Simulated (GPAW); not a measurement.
The K K edge of atom 1 in K2S (Cmcm), with 6 K at 3.26 to 3.32 Å, 6 S at 3.33 to 3.41 Å and 2 K at 3.42 Å (14-fold, site symmetry 2/m), was computed in 2 ways: full core hole (charged cell) and no core hole. Program and functional: GPAW, RPBE, Gaussian full width 0.9 eV up to 4 eV, rising linearly to 3.5 eV at 25 eV; cells of 6 and 18 atoms (the run without a hole in the smaller).

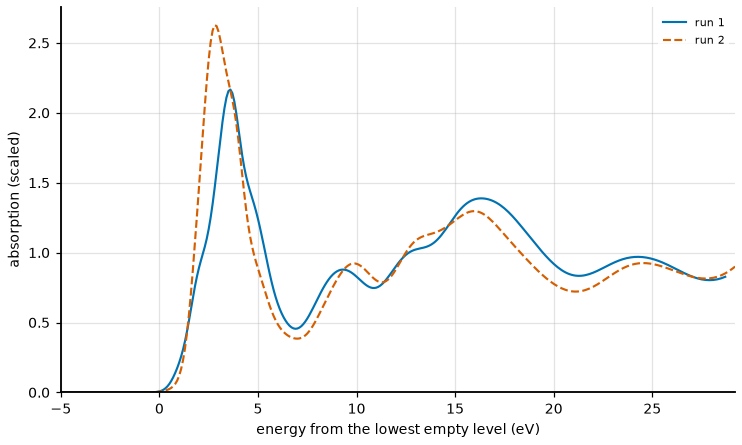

Each run is counted from its own lowest empty level or Fermi level and scaled to a mean of 1 over its first 20 eV.

**Question.** Which run is which?

Run 1: no core hole (area from −2 to 6 eV 6.3, main maxima 3.6 eV (2.17), 9.3 eV (0.88), 16.3 eV (1.39) and 24.3 eV (0.97)). Run 2: full core hole (charged cell) (area from −2 to 6 eV 7.1, main maxima 2.8 eV (2.63), 9.9 eV (0.92), 16.0 eV (1.30) and 24.5 eV (0.93)). With each curve scaled to its own mean, the area from −2 to 6 eV with the hole is 7.1 against 6.3, and the centre of weight from −1 to 20 eV moves by -0.6 eV (first and strongest maxima below 20 eV: 3.6 eV (2.17), 9.3 eV (0.88) and 16.3 eV (1.39) without the hole, 2.8 eV (2.63), 9.9 eV (0.92) and 16.0 eV (1.30) with it); the shape changes all the same, by 24 % r.m.s.

What the underlying runs cost (GPAW, RPBE, K2S, cutoff 430 eV), all on 4 MPI ranks of Arm Neoverse V2, shared host:

| run | atoms | k-mesh | spectrum's k-mesh | empty bands | core hole | wall time |
| --- | --- | --- | --- | --- | --- | --- |
| SCF | 6 | 6×6×4 | – | – | – | 19 s |
| core-level spectrum | 6 | 6×6×4 | 5×5×4 | 90 | – | 70 s |
| core-level spectrum | 18 | 3×3×3 | 3×3×3 | 262 | FCH | 10 min |

[Hosts, paths, dates, database ids (printed as entryN), source tags and the programs' standing remarks are cut or masked in the printed files.]

[Lists of maxima count a maximum above −3 eV only where it reaches 4 % of the highest in the window and stands out from its surroundings by 2 % of it (1.5 % where it reaches 55 %); shoulders and weaker maxima are passed over, and of the rest the first, up to two pre-edge ones and the few strongest are named.]
